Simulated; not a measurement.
# V_Ti in TiO2 (Pbcn), charge 0, part 2 of 2

One charge state (0) of a vacancy in TiO2 (Pbcn), run in a cell of 96 host atoms with 1 Ti taken out.

Plane-wave PAW DFT, r2SCAN; relaxation and single points of a defect supercell.

So far: Starting point; Geometry, r2SCAN.

## 3. Single point on the relaxed structure

Level of this step: plane-wave PAW DFT, r2SCAN; single point of a neutral defect supercell on the structure relaxed with r2SCAN; PAW set soft_1.

The relaxed structure is kept and the sampling changed to a 2×2×2 shifted mesh. This run also reports how far each state near the gap is spread.

The sampling is now a 2×2×2 shifted mesh.

The input, q0.point/input.yaml:

```yaml
crystal:
  checkpoint: "../q0.relax.run"
  host: checkpoint
basis:
  ecutwfc: 500
  xc_grid: 2
hamiltonian:
  xc: r2scan
  pseudopotentials: { kind: paw, paw: { folder: soft_1 } }
kpoints:
  mp_grid: { grid: [2, 2, 2], shift: [0.5, 0.5, 0.5] }
scf:
  occupations: { method: fermi_dirac, width: 0.01 }
  max_iter: 80
output:
  forces: true
  eigenvalues: true
  charged_corrections:
    epsilon: [8.12, 6.56, 7.66]
    static_epsilon: [96.87, 32.6, 88.34]
    defect_position: [0.5, 0.412091, 0.625]
  eigenstates: { localisation: true }
  populations: true
  band_densities: [{ bands: [v1, v1] }, { bands: [c1, c1] }]
  write_density: true
  write_potential: true
  volumetric_format: npy
  elf: true
checkpoint:
  read: "../q0.relax.run"
  write: "../q0.point.run"
  compress: false
  write_wavefunctions: false
  write_every: 100000
```

Run with:

```
$ dft run input.yaml --threads 32 --pin off --max-ram 56524MiB --backend cuda --events-out ev --progress --plain --runs-dir out --max-vram 78GiB
```

Numbers of over 12 decimals in the logs are rounded to 6 here.

What it wrote:

```text
[...]
crystal.checkpoint: the structure is that of <dir>, a `relax` run, at its step 25: its result, under r2scan at a charge of 0 e; 95 atoms read, 0 with a starting moment; crystal.structure_sha256 for this input is
[...]
Crystal: 95 atoms, lattice volume = 981.528 Å³
Basis set: ecut = 500 eV, 24899 PW (Γ), exchange–correlation on 144×162×144 points (8 copies of the dense FFT grid, shifted against one another)
Bands: 473, of which v1, the nominal top of the filled ones, is band 378 counted from 1 (377 counted from 0)
Symmetry: 1 space group operations
[...]
k-points: 4 of 8 (time reversal used)
[...]
Stability of the state it starts from, as read at its close in the unpolarized treatment: not read negative (Ritz values of 1 − χ₀K, real part plus size of imaginary part, from 1.1 to 1.1, by its mixing steps under no symmetry)
[...]
iter 1 solved again at ethr=5.60e-6 eV; its pass at ethr=3.10e-3 eV (dr2=4.23e-2 eV) is discarded
[...]
SCF iter   6: F=—  HF=-114161.310761 eV  |F-HF|=—  |Δ(HF+E_count)|=   4.45e-5  Δρ=7.20e-5  dr2=6.38e-5  dr2_τ=2.41e-6  ethr=3.08e-8  ⟨swp⟩=2.0  Hψ=2745  notcnv=0
[...]
SCF iter  10: F=—  HF=-114161.317625 eV  |F-HF|=—  |Δ(HF+E_count)|=   1.47e-7  Δρ=6.21e-6  dr2=4.42e-7  dr2_τ=1.29e-8  ethr=2.02e-10  ⟨swp⟩=2.0  Hψ=2501  notcnv=0
SCF iter  11: F=—  HF=-114161.317625 eV  |F-HF|=—  |Δ(HF+E_count)|=   2.88e-8  Δρ=4.24e-6  dr2=2.38e-7  dr2_τ=1.22e-8  ethr=5.85e-11  ⟨swp⟩=2.0  Hψ=2646  notcnv=0
[...]
SCF 1 converged in 12 iterations: F = -114161.317625 eV  dr2 = 3.13e-8
[...]
SCF converged after 12 iterations
[...]
--- Löwdin populations: 95 sites ---
  site symbol       q [e]
     0     Ti     10.5399
     1     Ti     10.5235
  [... 14 atoms left out ...]
    16      O      6.5453
  [... 1 atom left out ...]
    18      O      6.5707
  [... 1 atom left out ...]
    20      O      6.6940
  [... 25 atoms left out ...]
    46      O      6.5676
  [... 6 atoms left out ...]
    53      O      6.5728
  [... 5 atoms left out ...]
    59      O      6.6943
  [... 6 atoms left out ...]
    66      O      6.5471
  [... 7 atoms left out ...]
    74     Ti     10.5221
  [... 11 atoms left out ...]
    86     Ti     10.5223
  [... 5 atoms left out ...]
    92      O      6.5660
  [... 2 atoms left out ...]
  spilling = 0.003195 (of n_electrons = 756.000000)
--- Band densities, each state counted as filled ---
  window                                       electrons  max residual (eV)  cut levels
  bands: [v1, v1]                               2.000000             2.6e-9           0
  bands: [c1, c1]                               2.000000             5.3e-8           0
```

Run time: 5.5 s. Hardware: 1 × NVIDIA GB200 with 32 threads of Arm Neoverse V2, shared host; peak memory 2.8 GiB; 45 s of CPU time.

Reading the cycles: dr2 is the Hartree energy of the density residual (eV), the measure of convergence; HF is the Harris–Foulkes estimate of the energy, which meets the free energy F at convergence.

Under r2SCAN at a 2×2×2 shifted mesh the largest force component on this structure is 0.14 eV/Å, so it isn't at rest in these settings.

States next to the filling edge at the first k-point, on the run's own zero (eigenstates.tsv). The participation number counts the atoms that a state is spread over, of 95; bands count from 0.

| spin | band | energy (eV) | occupation | participation | largest share on | share |
| --- | --- | --- | --- | --- | --- | --- |
| both | 372 | 7.982 | 2.00 | 32.9 | O67 | 0.09 |
| both | 373 | 8.000 | 2.00 | 47.7 | O77 | 0.05 |
| both | 374 | 8.020 | 2.00 | 31.4 | O36 | 0.10 |
| both | 375 | 8.043 | 2.00 | 31.2 | O17 | 0.12 |
| both | 376 | 8.054 | 2.00 | 35.1 | O22 | 0.08 |
| both | 377 | 8.133 | 1.87 | 29.5 | O54 | 0.10 |
| both | 378 | 8.193 | 0.07 | 39.5 | O18 | 0.06 |
| both | 379 | 11.332 | 0.00 | 17.2 | Ti74 | 0.16 |
| both | 380 | 11.389 | 0.00 | 17.1 | Ti26 | 0.18 |
| both | 381 | 11.403 | 0.00 | 19.7 | Ti26 | 0.17 |
| both | 382 | 11.432 | 0.00 | 23.9 | Ti26 | 0.13 |

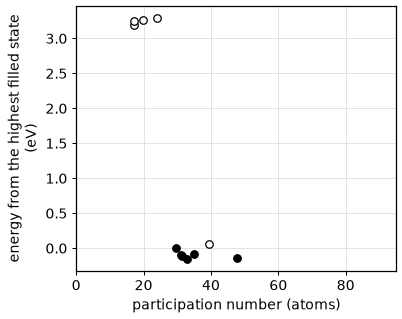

States next to the filling edge at the first k-point: energy against spread. Filled marks are occupied, open marks empty.

Under r2SCAN at the first k-point of a 2×2×2 shifted mesh, the highest filled state is spread over 30 of 95 atoms, and the lowest empty one, 0.06 eV above it, is spread over 39 of 95 atoms.

Löwdin populations of the atoms near the centre, and their excess over far atoms of the same element, which can also hold differences between inequivalent host sites (the log counts sites from 0):

| atom | distance from the centre (Å) | electrons | excess |
| --- | --- | --- | --- |
| O67 | 2.02 | 6.547 | -0.149 |
| O17 | 2.02 | 6.545 | -0.151 |
| O93 | 2.18 | 6.566 | -0.130 |
| O47 | 2.19 | 6.568 | -0.129 |
| O54 | 2.35 | 6.573 | -0.124 |
| O19 | 2.36 | 6.571 | -0.126 |
| Ti87 | 2.91 | 10.522 | 0.008 |
| Ti75 | 2.91 | 10.522 | 0.008 |

From the caveats of place-levels on the r2SCAN run of this state at a 2×2×2 shifted mesh, each cut to its opening words:

- charge 0: its alignment with the host at atomic sites is doubtful: the mean over the far sites moves by +0.0542 eV from their farther parts to their nearer, more than [...]
- charge 0: its displacements don't fall off away from the defect: farther atoms stand 0.098 Å off the host's places

## 4. What came out

- charge: 0
- total moment: none, the run has no spin polarisation
- energy gained in the first finished relaxation of this state as set up: 4.43 eV, from the randomly displaced start
- largest displacement from the ideal sites: 0.64 Å
- atoms nearest to the centre: O 2.02, O 2.02, O 2.18, O 2.19, O 2.35, O 2.36 Å
- highest filled state at the first k-point: spread over 30 of 95 atoms
- lowest empty state at the first k-point: 0.06 eV above it, spread over 39 of 95 atoms

In words: At charge 0 the cell relaxes by 4.43 eV from its start (a figure that depends in part on that start) in its first finished relaxation; after the last one (r2SCAN) atoms stand up to 0.64 Å from the ideal sites; at the first k-point the highest filled state is spread over 30 of 95 atoms and the lowest empty one lies 0.06 eV above it. place-levels (r2SCAN) holds charge 0 at 0 μB (lowest) and 2 μB (0.10 eV over the lowest), and puts (0/−1) at 0.27 eV (no change of the lowest state) above the valence top, with a gap of 3.05 eV. The energy fell by 4.425 eV from the randomly displaced start; against the sites as typed, O35 ends farthest off, by 0.64 Å, once the mean shift is taken out. Keep in mind: r2SCAN makes the gap too small and tends to spread out bound carriers; force components of up to 0.14 eV/Å remain in a run at the final settings.

[Logs are printed without paths, hosts, clocks, repeated set-up lines and the standing remarks that a program may print on its own settings, such as how far it seeks lower states.]

[Hosts, paths, dates, database ids (printed as entryN), source tags and the programs' standing remarks are cut or masked in the printed files.]

[A defect's name tells the site on which it was built; relaxed atoms can leave that site.]

[For some hosts the program warned that the k-mesh of the response run may be too coarse for force constants and the static dielectric constant; such warnings are not shown here.]
